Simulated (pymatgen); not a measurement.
# X-ray and neutron powder patterns of TiO

TiO in the cubic space group Pm3̄m; a = 4.087 Å (computed by DFT). Both patterns were computed from this one structure by kinematic theory, for Cu Kα radiation (1.5418 Å) and neutrons of 1.622 Å (nuclear scattering alone). The axis Q = 4π sin θ/λ doesn’t depend on the wavelength, so lines of the same planes stand at the same place.

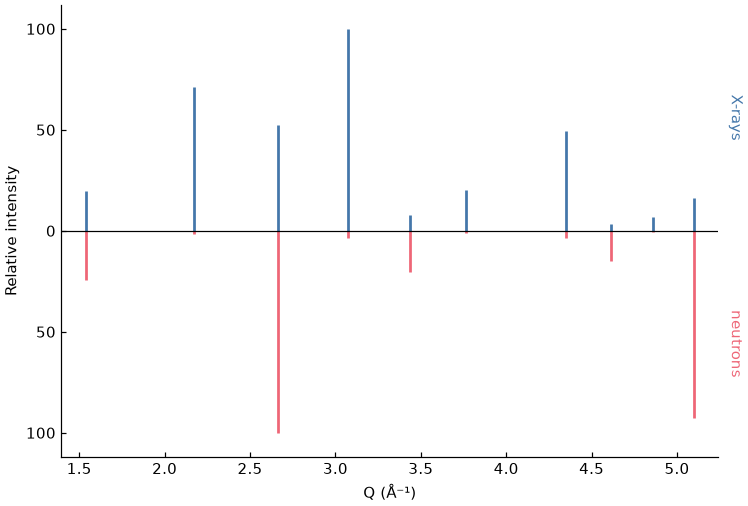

In the range that both cover, (200) (d = 2.043 Å) is the strongest line with X-rays and (111) (d = 2.359 Å) with neutrons. (311) goes from 16 % with X-rays to 93 % with neutrons. (200) goes from 100 % with X-rays to 4 % with neutrons. X-rays scatter from electrons, so Ti with 22 of them outweighs O with 8, and the atoms' scattering falls off towards high Q. Neutrons scatter from nuclei, without such a fall-off, and with scattering lengths that have nothing to do with the number of electrons: −3.4 fm for Ti and 5.8 fm for O. The negative sign of Ti means a phase opposite to that of the other nuclei. The X-ray pattern was computed with B factors of 0.8 to 0.9 Å², the neutron pattern with B factors of 0.3 to 0.4 Å². Both patterns are scaled to their strongest line in the range shown; lines under about 0.5 % are missing. The run says nothing on whether this crystal structure is the stable one.

Wall times of the underlying runs (pymatgen, TiO), all on 1 thread of Arm Neoverse V1, shared host:

| run | wall time |
| --- | --- |
| X-ray powder pattern | 1.5 s |
| neutron powder pattern | 1.6 s |
